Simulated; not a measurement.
# Bands of MgSe along high-symmetry lines

MgSe, cubic, space group Fm3̄m (No. 225), a = 5.451 Å. The plot shows bands taken from a PBE calculation by the program (a plane-wave cutoff of 420 eV and 8 × 8 × 8 k-points). Dots are the computed points. Zero is the top of the valence band.

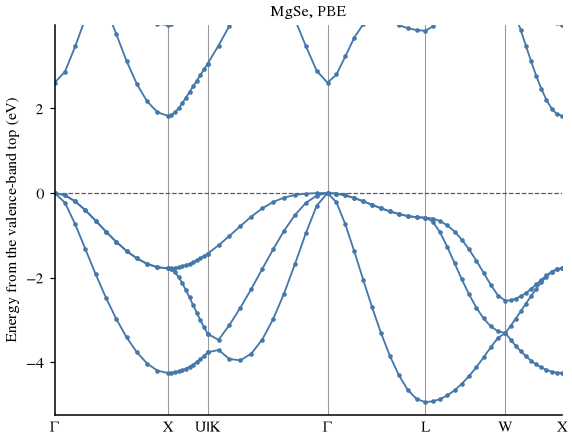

Along this path the valence-band top lies at Γ and the conduction-band bottom at X. The gap between them is 1.82 eV and indirect; the smallest vertical gap is 2.61 eV, at Γ. The top valence bands (3 of them) reach down to −4.9 eV. PBE as a rule gives too small a gap, so the measured one is probably larger. The run leaves out spin–orbit coupling, which splits some of these bands by up to a few tenths of an eV.

| point | highest filled (eV) | lowest empty (eV) | difference (eV) |
| --- | --- | --- | --- |
| Γ | 0.00 | 2.61 | 2.61 |
| X | −1.78 | 1.82 | 3.61 |
| U | −1.43 | 3.06 | 4.49 |
| K | −1.43 | 3.06 | 4.49 |
| L | −0.58 | 3.84 | 4.42 |
| W | −2.55 | 4.56 | 7.10 |

Some of these levels lie outside the frame of the plot.

Cost of the run (SCF, bands and DOS, PBE, MgSe, 2 atoms, k-mesh 8×8×8, cutoff 420 eV, dense mesh 12×12×12): 1.6 s of wall time on 4 threads of Arm Neoverse V2, shared host.
